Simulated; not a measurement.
# GaAs: band gap against volume

GaAs, cubic, space group F4̄3m (No. 216), a = 5.665 Å. The volume was set and the cell shape and atoms relaxed; bands by the unnamed code with r²SCAN and spin–orbit coupling. The gap is that between the band edges, searched over the whole zone.

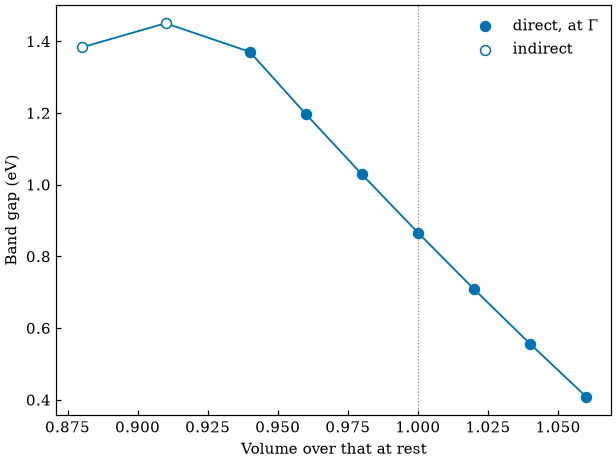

Around the cell at rest the gap narrows as the crystal expands: dE_g/d(ln V) is −8.0 eV, or 110 meV/GPa. Between V/V₀ = 0.91 and 0.94 the gap changes from indirect to direct, because the valleys move at different rates. Gaps from r²SCAN tend to fall short of measured ones.

Values given without a source come from calculations.

Wall times in the study that this comes from, which may hold more runs than are used here (unnamed code, r2SCAN, spin-orbit, GaAs, 2 atoms, k-mesh 6×6×6, cutoff 500 eV), all on 4 threads of Intel Xeon at 2.50GHz (Skylake/Cascade Lake), shared host:

| run | dense mesh | runs | wall time |
| --- | --- | --- | --- |
| SCF | – | 10 | 8.7 to 11 s each |
| cell relaxation | – | 2 | 19 to 37 s each |
| SCF, dense-mesh levels and bands, from a saved state | 12×12×12 | 4 | 29 to 33 s each |
| SCF and states at listed k-points, from a saved state | – | 17 | 10 to 46 s each |
| SCF, dense-mesh levels and bands, from a saved state | 14×14×14 | 5 | 31 to 35 s each |

Each time is that of one step. Some steps read the files of earlier runs, which need not all be listed here.
